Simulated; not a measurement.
# KTaO3: pressure against volume, fitted and tested on a withheld row

System: KTaO3, 1 K, 1 Ta and 3 O in the cell, space group Pm-3m. From the study “KTaO3 (Pm-3m): phonons against volume”.

Method: DFT LDA, scalar-relativistic, plane waves, PAW; PAW set soft_1. Settings shared by all rows: cutoff 420 eV, 8×8×8 k-mesh, fixed occupations, search for lower states off, PAW set soft 1.

Each row is one run; the cell is scaled evenly and the fractional positions agree within 0.0002.

Computed values, one withheld (times on 1 × NVIDIA GB200 with 18 threads of Arm Neoverse V2, shared host):

```
volume (Å³/atom)  pressure (GPa)    time
          11.969            7.13     1 s
          12.154            3.42  0.98 s
          12.524               ?     1 s
          12.709           -6.06  0.93 s
          12.956           -9.58  0.94 s
```

**Question.** What pressure should the row at volume = 12.524 Å³/atom hold? Fit a suitable law to the other rows.

**Law.** The bulk modulus is B = −dP/d ln V, and it changes with volume, so the pressure is fitted as a parabola in u = ln(V/12.524). In symbols, P = c0 + c1 u + c2 u², with pressure in GPa.

**Fit.** Least squares on 4 rows gives c0 = -3.1571, c1 = -205.368 and c2 = 473.957.

```
volume (Å³/atom)          u  computed     fit  computed − fit
          11.969  -0.045327      7.13   7.125           0.005
          12.154  -0.029988      3.42   3.428          -0.008
          12.709   0.014664     -6.06  -6.067           0.007
          12.956   0.033912     -9.58  -9.577          -0.003
```

At V = 12.524, where u = 0, the slope gives B = −dP/d ln V = 205 GPa. The fit crosses zero pressure at u = -0.0149, V = 12.34 Å³/atom.

**Prediction.** At volume = 12.524 Å³/atom, u = 0, so the law predicts -3.157 GPa. The computed value is -3.16 GPa, within one unit of its last digit of the prediction. The row lies between fitted rows, so this is an interpolation.

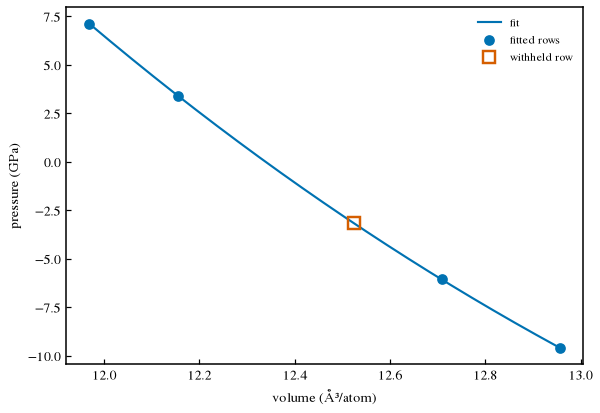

The rows, the fitted law and the withheld row.

[Logs are printed without paths, hosts, clocks, repeated set-up lines and the standing remarks that a program may print on its own settings, such as how far it seeks lower states.]

[Hosts, paths, dates, database ids (printed as entryN), source tags and the programs' standing remarks are cut or masked in the printed files.]

[A step with changed settings may run another functional than the one named; its input shows which.]
